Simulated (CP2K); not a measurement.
# C2H7N (dimethylamine): revPBE-D3(BJ)/TZV2P-MOLOPT-PBE-GTH (core potential)

What is the energy change on altering one bond length of C2H7N (dimethylamine) at revPBE-D3(BJ)/TZV2P-MOLOPT-PBE-GTH (core potential)? 

The results are computed with CP2K 2026.2.

**What was measured.**

From NIST CCCBDB, for the gas: dipole moment 1.03 D.

The runs below are set against these values where they give the same quantity.

## (1) The system as given

The species is C2H7N (10 atoms), meant as a singlet with charge 0. SMILES: `CNC`. Geometry: relaxed at PBE0-D4/def2-TZVP.

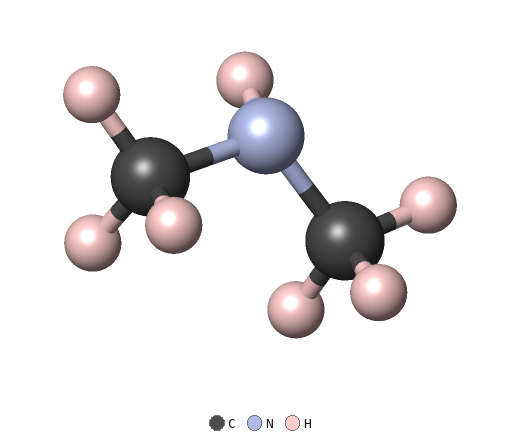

Viewed from a chosen angle; carbon dark grey, nitrogen light blue, hydrogen pink.

## (2) A single-point energy at revPBE-D3(BJ)/TZV2P-MOLOPT-PBE-GTH (core potential)

The input, mol.inp:

```
&GLOBAL
   PROJECT_NAME mol
   RUN_TYPE ENERGY
   PRINT_LEVEL MEDIUM
&END
&FORCE_EVAL
   METHOD QUICKSTEP
   &DFT
      BASIS_SET_FILE_NAME BASIS_MOLOPT_UZH
      POTENTIAL_FILE_NAME POTENTIAL_UZH
      &QS
         METHOD GPW
         EPS_DEFAULT 1.0E-10
      &END
      &MGRID
         CUTOFF 400
         REL_CUTOFF 50
         NGRIDS 4
      &END
      &POISSON
         PERIODIC NONE
         POISSON_SOLVER MULTIPOLE
      &END
      &SCF
         SCF_GUESS ATOMIC
         EPS_SCF 1.0E-06
         MAX_SCF 150
         ADDED_MOS 3
         &DIAGONALIZATION
            ALGORITHM STANDARD
         &END
         &MIXING
            METHOD BROYDEN_MIXING
            ALPHA 0.4
            NBUFFER 8
         &END
      &END
      &XC
         &XC_FUNCTIONAL
            &PBE
               PARAMETRIZATION REVPBE
            &END
         &END
         &VDW_POTENTIAL
            POTENTIAL_TYPE PAIR_POTENTIAL
            &PAIR_POTENTIAL
               TYPE DFTD3(BJ)
               PARAMETER_FILE_NAME dftd3.dat
               REFERENCE_FUNCTIONAL revPBE
               R_CUTOFF 15
            &END
         &END
      &END
      &PRINT
         &MOMENTS
            PERIODIC F
            REFERENCE COM
            MAX_MOMENT 1
         &END
         &MO ON
            ENERGIES T
            OCCUPATION_NUMBERS T
            NDIGITS 6
            &EACH
               QS_SCF 0
            &END
            ADD_LAST NUMERIC
         &END
         &HIRSHFELD OFF
         &END
      &END
   &END
   &SUBSYS
      &CELL
         ABC 10.5 9.6 10.1
         PERIODIC NONE
      &END
      &COORD
         C     -0.856700     0.407300    -0.748800
         N     -0.459900    -0.174400     0.512500
         C      0.945800    -0.503900     0.558500
         H     -1.910600     0.690500    -0.714000
         H     -0.740700    -0.334800    -1.544500
         H     -0.268400     1.295100    -1.038900
         H     -0.689100     0.456900     1.268600
         H      1.158300    -1.294800    -0.167100
         H      1.207400    -0.885700     1.547500
         H      1.613700     0.343700     0.326200
      &END
      &TOPOLOGY
         &CENTER_COORDINATES
         &END
      &END
      &KIND C
         BASIS_SET TZV2P-MOLOPT-PBE-GTH-q4
         POTENTIAL GTH-PBE-q4
      &END
      &KIND N
         BASIS_SET TZV2P-MOLOPT-PBE-GTH-q5
         POTENTIAL GTH-PBE-q5
      &END
      &KIND H
         BASIS_SET TZV2P-MOLOPT-PBE-GTH-q1
         POTENTIAL GTH-PBE-q1
      &END
   &END
&END
```

Run with:

```bash
$ OMP_NUM_THREADS=1 cp2k.psmp mol.inp > mol.out
```

Output (excerpt; [...] marks lines left out):

```text
CP2K| version string:                                       CP2K version 2026.2
[...]
 GLOBAL| Method name                                                        CP2K
[...]
 GLOBAL| Run type                                                         ENERGY
[...]
 DFT| Spin restricted Kohn-Sham (RKS) calculation                            RKS
 DFT| Multiplicity                                                             1
[...]
 DFT| Charge                                                                   0
[...]
 FUNCTIONAL| PBE:
[...]
 QS| Method:                                                                 GPW
[...]
 QS| Density cutoff [a.u.]:                                                200.0
[...]
 QS| Relative density cutoff [a.u.]:                                        25.0
[...]
                             - Atoms:                                         10
[...]
                             - Spherical basis functions:                    185
[...]
 Number of electrons:                                                         20
[...]
     1 NoMix/Diag. 0.40E+00    2.2     0.84366863       -25.0729482489 -2.51E+01
[...]
    21 Broy./Diag. 0.40E+00    2.6     0.00000042       -25.5395353573  2.80E-08
  *** SCF run converged in    21 steps ***
[...]
  Overlap energy of the core charge distribution:               0.00000173756741
  Self energy of the core charge distribution:                -61.35506642933852
  Core Hamiltonian energy:                                     19.38884741658000
  Hartree energy:                                              25.08805458431018
  Exchange-correlation energy:                                 -8.64717541455705
  Dispersion energy:                                           -0.01419725183125
  Total energy:                                               -25.53953535726923
[...]
                     Mulliken Population Analysis
 #  Atom  Element  Kind  Atomic population                           Net charge
       1     C        1          3.715875                              0.284125
       2     N        2          5.243508                             -0.243508
       3     C        1          3.716637                              0.283363
       4     H        3          1.020140                             -0.020140
       5     H        3          1.038575                             -0.038575
       6     H        3          1.067057                             -0.067057
       7     H        3          1.072808                             -0.072808
       8     H        3          1.038336                             -0.038336
       9     H        3          1.020192                             -0.020192
      10     H        3          1.066871                             -0.066871
 # Total charge                             20.000000                 -0.000000
[...]
  Dipole moment [Debye]
    X=  0.3594453E+00 Y=  0.8450465E+00 Z=  0.8972158E-01  Total=      0.9226887
 ENERGY| Total FORCE_EVAL ( QS ) energy [hartree]            -25.539535357269234
[...]
```

Wall time 57 s (1 thread of AMD EPYC 9R14 (Zen 4), shared host); peak memory 1.5 GiB.

## (3) The distorted shape, same level

The input, qs.inp:

```
&FORCE_EVAL
  METHOD QUICKSTEP
  &DFT
    BASIS_SET_FILE_NAME BASIS_MOLOPT_UZH
    POTENTIAL_FILE_NAME POTENTIAL_UZH
    CHARGE 0
    MULTIPLICITY 1
    &QS
      METHOD GPW
      EPS_DEFAULT 1.0E-10
    &END QS
    &MGRID
      CUTOFF 400
      REL_CUTOFF 50
      NGRIDS 4
    &END MGRID
    &POISSON
      PERIODIC NONE
      POISSON_SOLVER MULTIPOLE
    &END POISSON
    # self-consistent field
    &SCF
      SCF_GUESS ATOMIC
      EPS_SCF 1.0E-06
      MAX_SCF 100
      ADDED_MOS 10
      &DIAGONALIZATION
        ALGORITHM STANDARD
      &END DIAGONALIZATION
      &MIXING
        METHOD DIRECT_P_MIXING
        ALPHA 0.4
      &END MIXING
    &END SCF
    &XC
      &XC_FUNCTIONAL
        &PBE
          PARAMETRIZATION REVPBE
        &END PBE
      &END XC_FUNCTIONAL
      &VDW_POTENTIAL
        POTENTIAL_TYPE PAIR_POTENTIAL
        &PAIR_POTENTIAL
          TYPE DFTD3(BJ)
          PARAMETER_FILE_NAME dftd3.dat
          REFERENCE_FUNCTIONAL revPBE
          R_CUTOFF 15
        &END PAIR_POTENTIAL
      &END VDW_POTENTIAL
    &END XC
    &PRINT
      &MOMENTS
        PERIODIC F
        REFERENCE COM
        MAX_MOMENT 1
      &END MOMENTS
      &MO ON
        ENERGIES T
        OCCUPATION_NUMBERS T
        NDIGITS 6
        &EACH
          QS_SCF 0
        &END EACH
        ADD_LAST NUMERIC
      &END MO
      &HIRSHFELD OFF
      &END HIRSHFELD
    &END PRINT
  &END DFT
  &SUBSYS
    &CELL
      ABC [angstrom] 10.9 9.6 10.1
      PERIODIC NONE
    &END CELL
    &COORD
      C     -1.190667    -0.016522    -0.632644
      N     -0.793867    -0.598222     0.628656
      C      0.611833    -0.927722     0.674656
      H     -2.244567     0.266678    -0.597844
      H     -1.074667    -0.758622    -1.428344
      H     -0.602367     0.871278    -0.922744
      H     -1.023067     0.033078     1.384756
      H      0.824333    -1.718622    -0.050944
      H      0.873433    -1.309522     1.663656
      H      1.613700     0.343700     0.326200
    &END COORD
    &TOPOLOGY
      &CENTER_COORDINATES
      &END CENTER_COORDINATES
    &END TOPOLOGY
    &KIND C
      BASIS_SET TZV2P-MOLOPT-PBE-GTH-q4
      POTENTIAL GTH-PBE-q4
    &END KIND
    &KIND N
      BASIS_SET TZV2P-MOLOPT-PBE-GTH-q5
      POTENTIAL GTH-PBE-q5
    &END KIND
    &KIND H
      BASIS_SET TZV2P-MOLOPT-PBE-GTH-q1
      POTENTIAL GTH-PBE-q1
    &END KIND
  &END SUBSYS
&END FORCE_EVAL
&GLOBAL
  PROJECT_NAME qs
  RUN_TYPE ENERGY
  PRINT_LEVEL MEDIUM
&END GLOBAL
```

Run with:

```bash
$ OMP_NUM_THREADS=1 cp2k.psmp -i qs.inp -o qs.out
```

Output (excerpt; [...] marks lines left out):

```text
CP2K| version string:                                       CP2K version 2026.2
[...]
 GLOBAL| Method name                                                        CP2K
[...]
 GLOBAL| Run type                                                         ENERGY
[...]
 DFT| Spin restricted Kohn-Sham (RKS) calculation                            RKS
 DFT| Multiplicity                                                             1
[...]
 DFT| Charge                                                                   0
[...]
 FUNCTIONAL| PBE:
[...]
 QS| Method:                                                                 GPW
[...]
 QS| Density cutoff [a.u.]:                                                200.0
[...]
 QS| Relative density cutoff [a.u.]:                                        25.0
[...]
                             - Atoms:                                         10
[...]
                             - Spherical basis functions:                    185
[...]
 Number of electrons:                                                         20
[...]
     1 P_Mix/Diag. 0.40E+00    1.4     0.84707121       -24.9955914444 -2.50E+01
[...]
    15 DIIS/Diag.  0.42E-06    1.4     0.00000070       -25.4811586657 -1.49E-13
  *** SCF run converged in    15 steps ***
[...]
  Overlap energy of the core charge distribution:               0.00000151649560
  Self energy of the core charge distribution:                -61.35506642933852
  Core Hamiltonian energy:                                     19.05645867920514
  Hartree energy:                                              25.34640147220780
  Exchange-correlation energy:                                 -8.51338350051006
  Dispersion energy:                                           -0.01557040373682
  Total energy:                                               -25.48115866567687
[...]
  Dipole moment [Debye]
    X= -0.8146983E+00 Y=  0.2219716E+00 Z=  0.1726530E+00  Total=      0.8618664
 ENERGY| Total FORCE_EVAL ( QS ) energy [hartree]            -25.481158665676869
[...]
```

Run time: 23 s. Hardware: 1 thread of AMD EPYC 9R14 (Zen 4), shared host; peak memory 0.89 GiB.

## (4) Summary of results

At revPBE-D3(BJ)/TZV2P-MOLOPT-PBE-GTH (core potential):

| quantity | value |
| --- | --- |
| first shape: total energy | -25.53954 Eh |
| first shape: dipole moment | 0.92 D |
| first shape: HOMO energy | -4.86 eV |
| first shape: LUMO energy | 1.08 eV |
| first shape: HOMO–LUMO gap | 5.94 eV |
| first shape: dispersion energy | -37.27 kJ/mol |
| distorted shape: total energy | -25.48116 Eh |
| distorted shape: dipole moment | 0.86 D |
| distorted shape: HOMO energy | -5.27 eV |
| distorted shape: LUMO energy | -0.47 eV |
| distorted shape: HOMO–LUMO gap | 4.80 eV |
| distorted shape: dispersion energy | -40.88 kJ/mol |
| energy change with the C3–H10 bond stretched from 1.104 to 1.656 Å | 1.589 eV |

With the C3–H10 bond stretched from 1.104 to 1.656 Å the energy rises by 1.59 eV (37 kcal/mol). The first shape isn't relaxed at this level, so the change isn't measured from a minimum. Experiment gives 1.03 D for the dipole moment (NIST CCCBDB), so the computed value is 0.11 D (10 %) too low.
